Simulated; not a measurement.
# EuAl₃Ag₂ (charge +0.5): single-point calculation (part 1 of 3)

EuAl₃Ag₂ (P6/mmm, 6 atoms in the cell, total charge +0.5), computed with DFT, r2SCAN, plane waves, PAW, spin-polarised.

The structure derives from a Materials Project entry. Some settings of this run were made unusual or wrong on purpose. Figures and captions count atoms from 1; the log counts them from 0 in places.

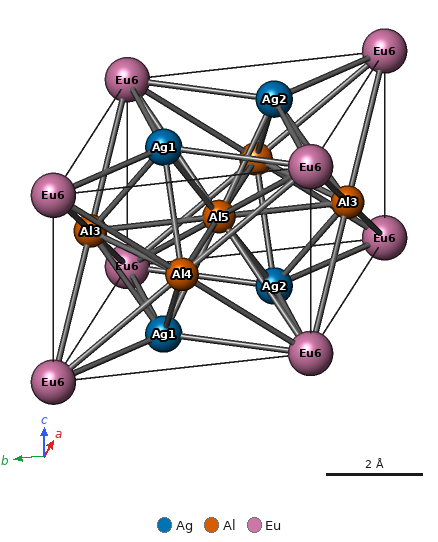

*The structure (ball-and-stick view of the cell of the calculation, seen at an oblique angle; atoms are numbered from 1 in the order of the input). An atom can appear more than once, as a periodic image.*

Input:
```yaml
crystal:
  lattice:
    - [5.5554271832, 2.9e-09, 0.0]
    - [-2.7777135941, 4.8111410681, 0.0]
    - [0.0, 0.0, 4.4000228959]
  atoms:
    - { symbol: Ag, position: [0.3333333333, 0.6666666667, 0.0] }
    - { symbol: Ag, position: [0.6666666667, 0.3333333333, 0.0] }
    - { symbol: Al, position: [0.5, 0.0, 0.5] }
    - { symbol: Al, position: [0.0, 0.5, 0.5] }
    - { symbol: Al, position: [0.5, 0.5, 0.5] }
    - { symbol: Eu, position: [0.0, 0.0, 0.0], spin: 7.49 }
basis:
  ecutwfc: 500
kpoints:
  mp_grid: { grid: [6, 6, 8] }
hamiltonian:
  xc: r2scan
scf:
  occupations: { method: gaussian, width: 0.05 }
  lower_state_search: "off"
  max_iter: 100
output:
  forces: true
  eigenvalues: true
  stress: true
magnetization:
  spin_polarized: true
total_charge: 0.5
```

Hardware: 8 threads of Arm Neoverse V2, 24 GiB of memory available, shared host.

Launched with:
```bash
dft run input.yaml --threads 8 --pin off --max-ram 14336MiB --backend cpu --events-out ev --progress --plain --runs-dir out
```

Output:
```
Engine: dft, aarch64-unknown-linux-gnu
Pseudopotentials: kind: paw
Pseudopotential: Ag, paw, valence charge 19, recommended cutoff 500 eV (meta_gga), Ag.paw
Pseudopotential: Al, paw, valence charge 3, recommended cutoff 500 eV (meta_gga), Al.paw
Pseudopotential: Eu, paw, valence charge 17, recommended cutoff 500 eV (meta_gga), Eu.paw
Functional definition: r2SCAN
  parameter k0 = 0.174
  parameter k1 = 0.065
  parameter a1 = 4.9479
  exchange = r2scan_x(k0 = k0, k1 = k1, a1 = a1)
  correlation = r2scan_c
Crystal: 6 atoms, lattice volume = 117.604 Å³
Basis set: ecut = 500 eV, 2927 PW (Γ), exchange–correlation on 180×180×144 points (64 copies of the dense FFT grid, shifted against one another)
Bands: 43, of which v1, the nominal top of the filled ones, is band 32 counted from 1 (31 counted from 0)
Symmetry: 24 space group operations
Space group: P6/mmm (ITA 191), of the structure as read, at distance tolerance 4.9e-5 Å
Magnetic group: BNS 191.233 (UNI 1463), of the structure as read, at distance tolerance 4.9e-5 Å
k-points: 35 of 288
Non-local potential: Ag, projectors of the file, l = 0: 3, l = 1: 2, l = 2: 2, l = 3: 1
Non-local potential: Al, projectors of the file, l = 0: 2, l = 1: 2, l = 2: 1
Non-local potential: Eu, projectors of the file, l = 0: 3, l = 1: 2, l = 2: 2, l = 3: 3
PAW form: soft (Blöchl's): semilocal exchange-correlation on the pseudo side does not see the compensation charge
PAW frozen core: Ag, regenerated for the run's functional (the file was generated under x = pbe(κ = 0.804, μ = 0.2195149727645171), c = pbe(β = 0.06672455060314922))
PAW frozen core: Al, regenerated for the run's functional (the file was generated under x = pbe(κ = 0.804, μ = 0.2195149727645171), c = pbe(β = 0.06672455060314922))
PAW frozen core: Eu, regenerated for the run's functional (the file was generated under x = pbe(κ = 0.804, μ = 0.2195149727645171), c = pbe(β = 0.06672455060314922))
PAW one-centre angular grid: Ag, 590 points (default); XC on 160 Gauss nodes
PAW one-centre angular grid: Al, 302 points (default); XC on 160 Gauss nodes
PAW one-centre angular grid: Eu, 2702 points (default); XC on 160 Gauss nodes
Initial density: superposition of atomic densities (chi_scale 0.1, normalization cell)
Starting moments: Σ|m| = 7.49 μB on 1 of 6 sites
Initial wavefunctions: pseudopotential atomic-orbital guess
Functional: x = r2scan, c = r2scan; τ floored in thin density (d = 2e-4 eV/Å³)
```

Timing: the run behind this (6 atoms in its input) needed 18 s of wall time on 8 threads of Arm Neoverse V2. The machine was shared, and the program was a development build.
